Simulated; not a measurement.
Na

The calculation's input:

```
crystal:
  lattice:
    - [-1.8325, 1.8325, 2.7427]
    - [1.8325, -1.8325, 2.7427]
    - [1.8325, 1.8325, -2.7427]
  atoms:
    - { symbol: Na, position: [0.0, 0.0, 0.0] }
basis:
  ecutwfc: 520.0
kpoints:
  mp_grid: { grid: [16, 16, 16] }
hamiltonian:
  xc: pbesol
scf:
  occupations: { method: gaussian, width: 0.15 }
output:
  forces: true
  stress: true
  eigenvalues: true
  write_density: true
  write_potential: true
  elf: true
  volumetric_format: npy
```

Launched as:

```sh
dft run input.yaml --threads 1 --pin off --max-ram 2048MiB --backend cpu --events-out ev --progress --plain --runs-dir out
```

Below, planes, directions and counts refer to the conventional cell (a = 3.67 Å, b = 3.67 Å, c = 5.49 Å, α = 90.00°, β = 90.00°, γ = 90.00°).

Space group I4/mmm; a structure from a database of computed crystals, not necessarily the ambient phase; computed without spin polarisation.

Method: DFT PBEsol, scalar-relativistic, plane waves, PAW.

> Predict the valence pseudo-density and electron localisation function between the atoms.

Na–Na (3.67 Å): ρ is about 0.03 e/Å³ halfway; the ELF is about 0.40 at the midpoint.

> Does the calculation make it a metal, or give it a gap?

It is metallic or semimetallic at this level of theory: no gap opens.

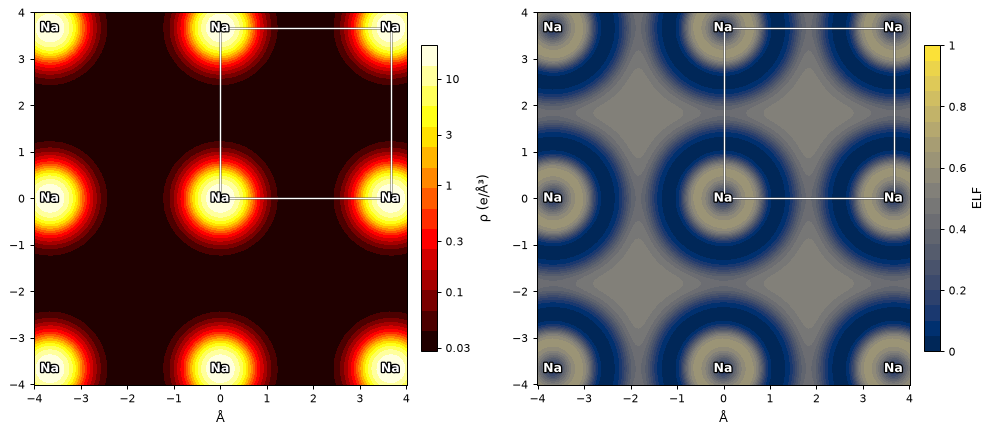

Computed valence pseudo-density and electron localisation function on the (001) plane of the conventional cell, in this order. 

The PBEsol single point behind this needed 10 s (wall time) on one thread of Arm Neoverse V1. The host was shared, and the program was a development build.
